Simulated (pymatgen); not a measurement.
# Diffraction lines of IrO₂

IrO₂ (space group P4₂/mnm, No. 136), with a = 4.505 Å and c = 3.159 Å. What is shown is a simulation from the crystal structure: neutrons of 1.225 Å, from 0° to 65°, kinematic theory, B factors of 0.8 to 1.5 Å². Lines under 1 % of the strongest are left out.

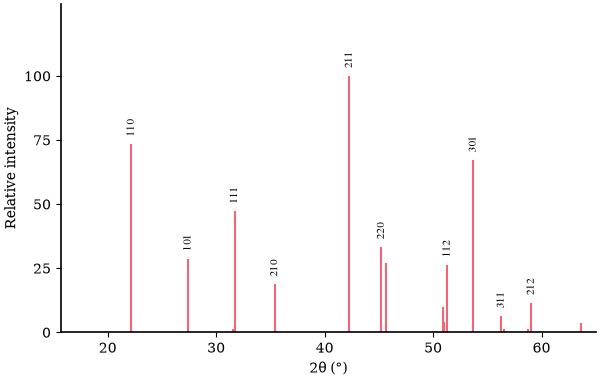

The strongest line is (211) at 2θ = 42.27°, which by Bragg's law belongs to a spacing of 1.699 Å. The next strongest, (110) at 22.17°, reaches 73 % of it. Towards low angles the pattern ends with (110) at 22.17°, from planes 3.186 Å apart. (211) gathers 16 equivalent planes, which helps it to its height in a powder.

The nine strongest lines:

| 2θ (°) | d (Å) | hkl | planes | relative intensity |
| --- | --- | --- | --- | --- |
| 22.17 | 3.186 | 110 | 4 | 73 |
| 27.40 | 2.586 | 101 | 8 | 29 |
| 31.70 | 2.243 | 111 | 8 | 47 |
| 35.40 | 2.015 | 210 | 8 | 19 |
| 42.27 | 1.699 | 211 | 16 | 100 |
| 45.23 | 1.593 | 220 | 4 | 33 |
| 45.64 | 1.579 | 002 | 2 | 27 |
| 51.30 | 1.415 | 112 | 8 | 26 |
| 53.70 | 1.356 | 301 | 8 | 67 |

Cost of the run (pymatgen, neutron powder pattern, IrO2): 3.1 s of wall time on 1 thread of Arm Neoverse N1, shared host.
